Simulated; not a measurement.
## Molecular dynamics of ScO₃

The run: molecular dynamics of ScO₃, multiplicity 2. Method and program: UKS BLYP-d3bjatm/6-31G*.

The geometry comes from this level: r2SCAN-D4/def2-TZVP. Figures and captions count atoms from 1; the log counts them from 0 in places.

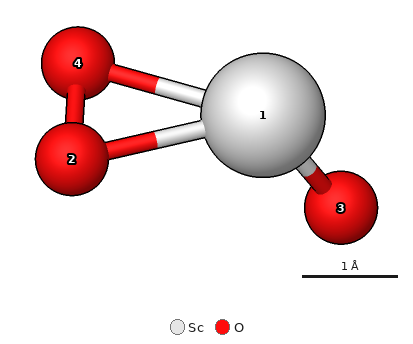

**Figure 1.** The input geometry (ball-and-stick view, seen at a tilt; atoms are numbered from 1 in the order of the input). Sticks mark near contacts. Bond lengths as drawn: O–O 1.33 Å and O–Sc 1.68 to 2.09 Å.

**Results in brief**

| quantity | value |
| --- | --- |
| outcome | finished |
| mean temperature over the second half | 176 K |
| trajectory | 15 steps, 15 fs |
| ensemble | nve |
| temperature in the input | 500 K |
| time step | 1 fs |
| potential energy (last step) | −26839.1438 eV |
| mean-field energy (last step) | −26839.0166 eV |
| dispersion energy (last step) | −0.1273 eV |
| ⟨S²⟩ (last step) | 0.754 |
| SCF solution under orbital rotations (last step) | stable |
| largest force (length of the vector) (last step) | 1.779 eV/Å |
| dipole moment (last step) | 6.14 D |
| hardware | 4 threads of Arm Neoverse V1, 23 GiB of memory available, shared host |
| wall time | 24 s (CPU time 86 s) |
| peak memory | 0.16 GiB |

**Notes**

So short a trajectory is not equilibrated.

**The input**
```yaml
crystal:
  periodic: [false, false, false]
  atoms:
    - {symbol: Sc, position_ang: [0.198637, -0.634561, 0.572747]}
    - {symbol: O, position_ang: [-1.243441, 0.594870, -0.311590]}
    - {symbol: O, position_ang: [1.332521, -1.325509, -0.460017]}
    - {symbol: O, position_ang: [-0.287716, 1.365200, 0.198860]}
basis:
  gaussian: {orbitals: "6-31G*"}
magnetization: {spin_polarized: true, initial_magnetization: 1}
hamiltonian: {xc: {name: BLYP}, dispersion: d3bjatm}
md: {timestep: 1 fs, n_steps: 15, ensemble: nve, temperature: 500, initial_velocities: maxwell_boltzmann, seed: 730}
scf: {omitted_lower_state_checks: [starts]}
```

Launched with:
```bash
dft run in.yaml --threads 4 --pin off --events-out ev --progress --plain --max-ram 3916MiB
```

**Output**
```
Functional definition: BLYP
  name "BLYP"
  cite "Becke, Phys. Rev. A 38, 3098 (1988) doi:10.1103/PhysRevA.38.3098"
  cite "Lee, Yang & Parr, Phys. Rev. B 37, 785 (1988) doi:10.1103/PhysRevB.37.785"
  parameter beta = 0.0042
  parameter a = 0.04918
  parameter b = 0.132
  parameter c = 0.2533
  parameter d = 0.349
  exchange = b88_x(beta = beta)
  correlation = lyp_c(a = a, b = b, c = c, d = d)
these checks for a lower state are left out or cut short: starts
824 factors; their error is unknown
mean field evaluation 1: about -26824.2930 eV, gradient 6.2e1 eV
mean field evaluation 2: about -26479.6104 eV, gradient 2.5e2 eV
mean field evaluation 4: about -26778.7595 eV, gradient 1.1e2 eV
mean field evaluation 8: about -26839.1130 eV, gradient 6.9e-2 eV
mean field -26839.11297704 eV, -986.3192097022 hartree, gradient 1.7e-5 eV, S^2 0.753196; 0 other end points of the search recorded, 0 dependent functions left out
the calculation of the forces begins
reference -26839.11330111 eV, -986.3192216115 hartree; 23, 22 occupied and 58, 59 virtual orbitals, 824 factors
md step     0: t =     0.00 fs  T =   500.0 K  F+E_penalty+E_count = -26839.24005731 eV  E_kin = 0.129260 eV  conserved = -26839.11079731 eV  (49 SCF iters)
these checks for a lower state are left out or cut short: starts, cluster_reference, orbital_swaps, neighbouring_geometries, increment
824 factors; their error is unknown
mean field evaluation 16: about -26839.1112 eV, gradient 1.9e-5 eV
mean field -26839.11117707 eV, -986.3191435542 hartree, gradient 2.3e-5 eV, S^2 0.753221; 0 other end points of the search recorded, 0 dependent functions left out
[... from here on the field's lines of each further geometry are left out, up to the last ...]
md step     1: t =     1.00 fs  T =   493.1 K  F+E_penalty+E_count = -26839.23823479 eV  E_kin = 0.127467 eV  conserved = -26839.11076730 eV  (35 SCF iters)
md step     2: t =     2.00 fs  T =   478.7 K  F+E_penalty+E_count = -26839.23449564 eV  E_kin = 0.123752 eV  conserved = -26839.11074342 eV  (36 SCF iters)
md step     3: t =     3.00 fs  T =   458.1 K  F+E_penalty+E_count = -26839.22914540 eV  E_kin = 0.118417 eV  conserved = -26839.11072807 eV  (36 SCF iters)
md step     4: t =     4.00 fs  T =   431.9 K  F+E_penalty+E_count = -26839.22236153 eV  E_kin = 0.111644 eV  conserved = -26839.11071743 eV  (37 SCF iters)
md step     5: t =     5.00 fs  T =   400.5 K  F+E_penalty+E_count = -26839.21424613 eV  E_kin = 0.103541 eV  conserved = -26839.11070557 eV  (37 SCF iters)
md step     6: t =     6.00 fs  T =   364.5 K  F+E_penalty+E_count = -26839.20492212 eV  E_kin = 0.094236 eV  conserved = -26839.11068576 eV  (36 SCF iters)
md step     7: t =     7.00 fs  T =   324.8 K  F+E_penalty+E_count = -26839.19462881 eV  E_kin = 0.083973 eV  conserved = -26839.11065615 eV  (36 SCF iters)
md step     8: t =     8.00 fs  T =   283.0 K  F+E_penalty+E_count = -26839.18376705 eV  E_kin = 0.073150 eV  conserved = -26839.11061676 eV  (36 SCF iters)
md step     9: t =     9.00 fs  T =   241.1 K  F+E_penalty+E_count = -26839.17289768 eV  E_kin = 0.062326 eV  conserved = -26839.11057154 eV  (36 SCF iters)
md step    10: t =    10.00 fs  T =   201.8 K  F+E_penalty+E_count = -26839.16269148 eV  E_kin = 0.052167 eV  conserved = -26839.11052436 eV  (37 SCF iters)
md step    11: t =    11.00 fs  T =   167.8 K  F+E_penalty+E_count = -26839.15385883 eV  E_kin = 0.043379 eV  conserved = -26839.11048014 eV  (36 SCF iters)
md step    12: t =    12.00 fs  T =   141.7 K  F+E_penalty+E_count = -26839.14706931 eV  E_kin = 0.036625 eV  conserved = -26839.11044459 eV  (37 SCF iters)
md step    13: t =    13.00 fs  T =   125.5 K  F+E_penalty+E_count = -26839.14287234 eV  E_kin = 0.032452 eV  conserved = -26839.11042062 eV  (37 SCF iters)
md step    14: t =    14.00 fs  T =   120.8 K  F+E_penalty+E_count = -26839.14163625 eV  E_kin = 0.031225 eV  conserved = -26839.11041174 eV  (37 SCF iters)
the calculation of the forces begins
reference -26839.01655737 eV, -986.3156663447 hartree; 23, 22 occupied and 58, 59 virtual orbitals, 824 factors
these checks for a lower state are left out or cut short: starts
824 factors; their error is unknown
mean field -26839.01623436 eV, -986.3156544743 hartree, gradient 2.0e-5 eV, S^2 0.753999; 0 other end points of the search recorded, 0 dependent functions left out
the calculation of the forces begins
reference -26839.01655737 eV, -986.3156663447 hartree; 23, 22 occupied and 58, 59 virtual orbitals, 824 factors
md step    15: t =    15.00 fs  T =   128.0 K  F+E_penalty+E_count = -26839.14349784 eV  E_kin = 0.033078 eV  conserved = -26839.11041968 eV  (17 SCF iters)
```

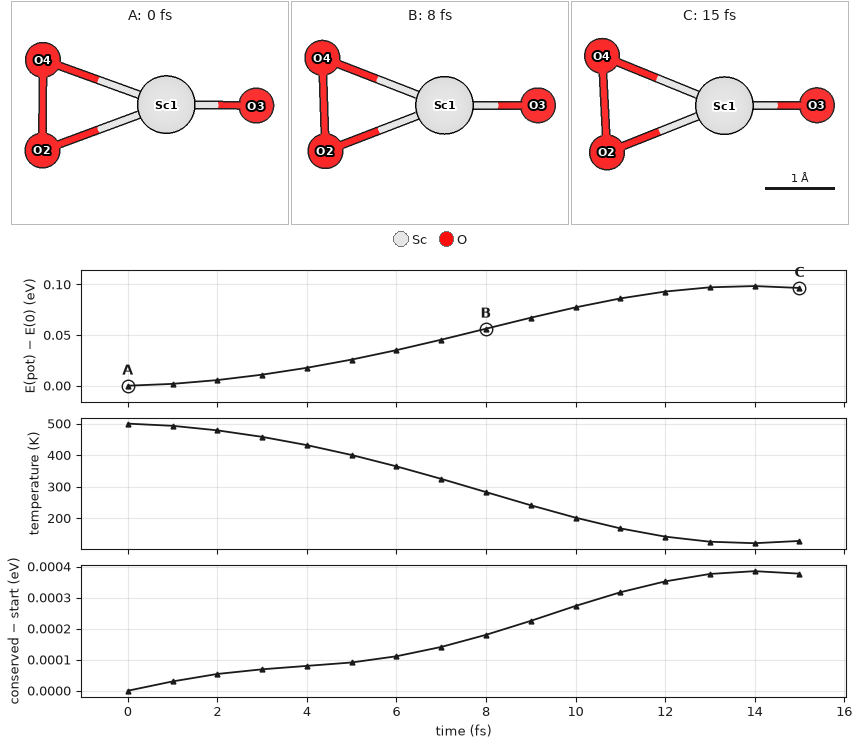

**Figure 2.** Frames of the molecular dynamics (ball-and-stick, seen at a tilt) above the curves, on which the letters mark them. The trajectory kept here has 16 frames over 15 fs. The temperature starts at 500 K, ranges from 121 to 500 K and averages 176 K over the second half. The potential energy ends 0.097 eV above its first value. The conserved quantity stays within 0.00038 eV. After an unweighted best fit of the last frame on the first, the root-mean-square displacement is 0.05 Å.

```
Total energy: -26839.14382085 eV, -986.3203431912 hartree
Atom 0 at     0.170210    -0.627192     0.579371 Å, force     1.558197    -0.713743    -0.475170 eV/Å
Atom 1 at    -1.225922     0.518389    -0.302040 Å, force     0.333309     1.377724     0.032223 eV/Å
Atom 2 at     1.352697    -1.319860    -0.492076 Å, force    -0.955976     0.488421     0.820890 eV/Å
Atom 3 at    -0.245533     1.415325     0.202755 Å, force    -0.935531    -1.152402    -0.377943 eV/Å
Dipole moment:    -0.394188    -0.348626     1.165150 e Å
Checks for a lower state left out: starts
```

**Trajectory as extended XYZ (Å, eV, eV/Å), 16 frames, from step=0 to step=15**
```
4
Properties=species:S:1:pos:R:3:forces:R:3 step=0 time_fs=0.0 energy=-26839.24006 temperature=500.0
Sc    0.1986   -0.6346    0.5727   -0.0221  -0.1658   0.3290
O    -1.2434    0.5949   -0.3116   -1.1775  -0.7260  -0.6565
O     1.3325   -1.3255   -0.4600    0.2001  -0.1237  -0.2015
O    -0.2877    1.3652    0.1989    0.9995   1.0154   0.5290
4
Properties=species:S:1:pos:R:3:forces:R:3 step=1 time_fs=1.0 energy=-26839.23824 temperature=493.1
Sc    0.1950   -0.6329    0.5738    0.3039  -0.3495   0.1169
O    -1.2388    0.5900   -0.3088   -1.2429  -0.6953  -0.7007
O     1.3372   -1.3270   -0.4650   -0.0720   0.0359   0.0421
O    -0.2868    1.3670    0.1980    1.0110   1.0089   0.5417
4
Properties=species:S:1:pos:R:3:forces:R:3 step=2 time_fs=2.0 energy=-26839.23450 temperature=478.7
Sc    0.1914   -0.6314    0.5750    0.6087  -0.5147  -0.0809
O    -1.2348    0.5848   -0.3063   -1.2493  -0.6199  -0.7133
O     1.3418   -1.3284   -0.4700   -0.3261   0.1836   0.2692
O    -0.2852    1.3694    0.1974    0.9668   0.9510   0.5251
4
Properties=species:S:1:pos:R:3:forces:R:3 step=3 time_fs=3.0 energy=-26839.22915 temperature=458.1
Sc    0.1879   -0.6300    0.5761    0.8845  -0.6567  -0.2591
O    -1.2316    0.5792   -0.3044   -1.2005  -0.5030  -0.6965
O     1.3463   -1.3298   -0.4748   -0.5554   0.3155   0.4737
O    -0.2831    1.3723    0.1971    0.8714   0.8441   0.4819
4
Properties=species:S:1:pos:R:3:forces:R:3 step=4 time_fs=4.0 energy=-26839.22236 temperature=431.9
Sc    0.1846   -0.6287    0.5771    1.1258  -0.7723  -0.4141
O    -1.2292    0.5732   -0.3028   -1.1044  -0.3514  -0.6545
O     1.3504   -1.3309   -0.4794   -0.7552   0.4289   0.6515
O    -0.2804    1.3758    0.1971    0.7338   0.6948   0.4172
4
Properties=species:S:1:pos:R:3:forces:R:3 step=5 time_fs=5.0 energy=-26839.21425 temperature=400.5
Sc    0.1816   -0.6276    0.5781    1.3295  -0.8603  -0.5438
O    -1.2274    0.5671   -0.3016   -0.9719  -0.1744  -0.5932
O     1.3540   -1.3318   -0.4835   -0.9227   0.5224   0.8002
O    -0.2773    1.3797    0.1974    0.5651   0.5122   0.3368
4
Properties=species:S:1:pos:R:3:forces:R:3 step=6 time_fs=6.0 energy=-26839.20492 temperature=364.5
Sc    0.1788   -0.6266    0.5789    1.4944  -0.9209  -0.6475
O    -1.2262    0.5608   -0.3008   -0.8150   0.0180  -0.5187
O     1.3571   -1.3324   -0.4872   -1.0569   0.5955   0.9191
O    -0.2738    1.3839    0.1979    0.3775   0.3074   0.2471
4
Properties=species:S:1:pos:R:3:forces:R:3 step=7 time_fs=7.0 energy=-26839.19463 temperature=324.8
Sc    0.1764   -0.6259    0.5796    1.6212  -0.9560  -0.7250
O    -1.2255    0.5546   -0.3003   -0.6454   0.2162  -0.4373
O     1.3596   -1.3326   -0.4903   -1.1580   0.6485   1.0084
O    -0.2701    1.3883    0.1985    0.1822   0.0913   0.1540
4
Properties=species:S:1:pos:R:3:forces:R:3 step=8 time_fs=8.0 energy=-26839.18377 temperature=283.0
Sc    0.1743   -0.6254    0.5802    1.7119  -0.9686  -0.7769
O    -1.2252    0.5485   -0.3001   -0.4732   0.4120  -0.3542
O     1.3613   -1.3325   -0.4928   -1.2272   0.6825   1.0692
O    -0.2663    1.3927    0.1993   -0.0115  -0.1258   0.0619
4
Properties=species:S:1:pos:R:3:forces:R:3 step=9 time_fs=9.0 energy=-26839.17290 temperature=241.1
Sc    0.1726   -0.6250    0.5806    1.7693  -0.9625  -0.8039
O    -1.2251    0.5426   -0.3001   -0.3067   0.5992  -0.2737
O     1.3623   -1.3319   -0.4946   -1.2662   0.6986   1.1032
O    -0.2625    1.3971    0.2000   -0.1964  -0.3353  -0.0257
4
Properties=species:S:1:pos:R:3:forces:R:3 step=10 time_fs=10.0 energy=-26839.16269 temperature=201.8
Sc    0.1712   -0.6249    0.5808    1.7965  -0.9416  -0.8066
O    -1.2253    0.5371   -0.3002   -0.1522   0.7734  -0.1989
O     1.3626   -1.3309   -0.4958   -1.2769   0.6985   1.1120
O    -0.2589    1.4012    0.2008   -0.3674  -0.5302  -0.1064
4
Properties=species:S:1:pos:R:3:forces:R:3 step=11 time_fs=11.0 energy=-26839.15386 temperature=167.8
Sc    0.1703   -0.6250    0.5808    1.7963  -0.9095  -0.7858
O    -1.2255    0.5321   -0.3005   -0.0140   0.9317  -0.1323
O     1.3621   -1.3295   -0.4963   -1.2611   0.6832   1.0971
O    -0.2554    1.4051    0.2015   -0.5213  -0.7054  -0.1790
4
Properties=species:S:1:pos:R:3:forces:R:3 step=12 time_fs=12.0 energy=-26839.14707 temperature=141.7
Sc    0.1697   -0.6253    0.5807    1.7712  -0.8691  -0.7419
O    -1.2258    0.5276   -0.3008    0.1051   1.0724  -0.0752
O     1.3608   -1.3276   -0.4962   -1.2203   0.6539   1.0599
O    -0.2523    1.4085    0.2020   -0.6560  -0.8573  -0.2428
4
Properties=species:S:1:pos:R:3:forces:R:3 step=13 time_fs=13.0 energy=-26839.14287 temperature=125.5
Sc    0.1695   -0.6257    0.5804    1.7226  -0.8224  -0.6753
O    -1.2260    0.5238   -0.3012    0.2032   1.1942  -0.0285
O     1.3588   -1.3254   -0.4954   -1.1555   0.6114   1.0012
O    -0.2496    1.4114    0.2025   -0.7704  -0.9833  -0.2974
4
Properties=species:S:1:pos:R:3:forces:R:3 step=14 time_fs=14.0 energy=-26839.14164 temperature=120.8
Sc    0.1697   -0.6264    0.5799    1.6516  -0.7705  -0.5863
O    -1.2260    0.5207   -0.3016    0.2794   1.2963   0.0074
O     1.3561   -1.3228   -0.4940   -1.0672   0.5562   0.9214
O    -0.2473    1.4137    0.2027   -0.8638  -1.0820  -0.3425
4
Properties=species:S:1:pos:R:3:forces:R:3 step=15 time_fs=15.0 energy=-26839.14350 temperature=128.0
Sc    0.1702   -0.6272    0.5794    1.5582  -0.7137  -0.4752
O    -1.2259    0.5184   -0.3020    0.3333   1.3777   0.0322
O     1.3527   -1.3199   -0.4921   -0.9560   0.4884   0.8209
O    -0.2455    1.4153    0.2028   -0.9355  -1.1524  -0.3779
```

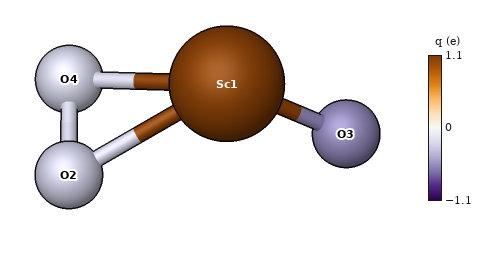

**Figure 3.** Mulliken charges, as the colour of each atom (ball-and-stick view, seen at a tilt; atoms are numbered from 1 in the order of the input). By element: Sc +1.06 and O −0.57 to −0.23 e.
